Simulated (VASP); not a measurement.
# Neighbours in FeCo, shell by shell

FeCo (space group Pm3̄m, No. 221); a = 2.841 Å. The picture shows the structure after relaxing cell and atoms with PBE in VASP.

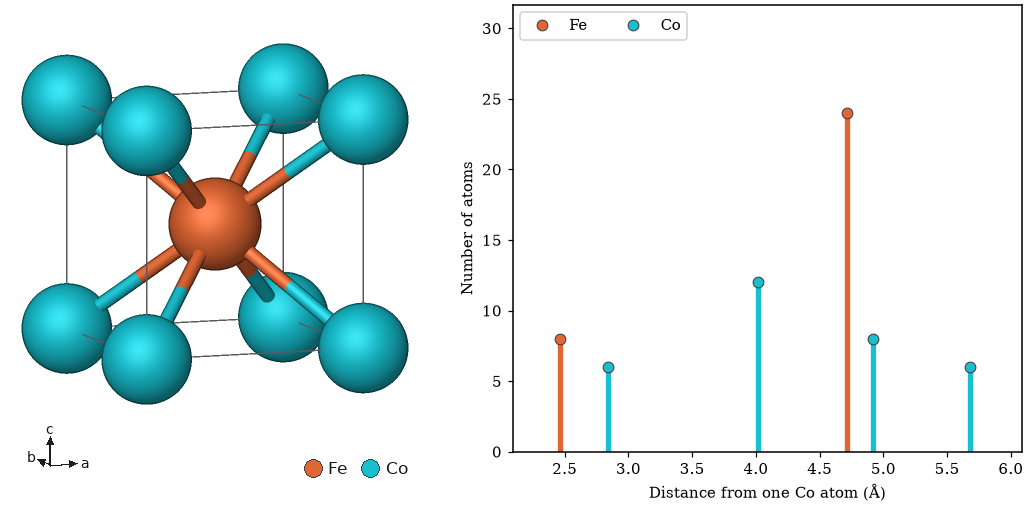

Counting outward from one Co, the atoms come in shells: 8 Fe at 2.46 Å, 6 Co at 2.84 Å, 12 Co at 4.02 Å and 24 Fe at 4.71 Å. A pair distribution function has its peaks at these distances, each broadened by the atoms' motion. The nearest other Co atoms lie 2.84 Å away, 1.15 times as far as the first shell.

| distance (Å) | element | atoms |
| --- | --- | --- |
| 2.461 | Fe | 8 |
| 2.841 | Co | 6 |
| 4.018 | Co | 12 |
| 4.712 | Fe | 24 |
| 4.921 | Co | 8 |
| 5.683 | Co | 6 |

Run time: 42 s on 4 MPI ranks of Intel Xeon Platinum 8488C (Sapphire Rapids), shared host (VASP, cell relaxation, PBE, spin-polarised, FeCo, 2 atoms, k-mesh 16×16×16, cutoff 450 eV).
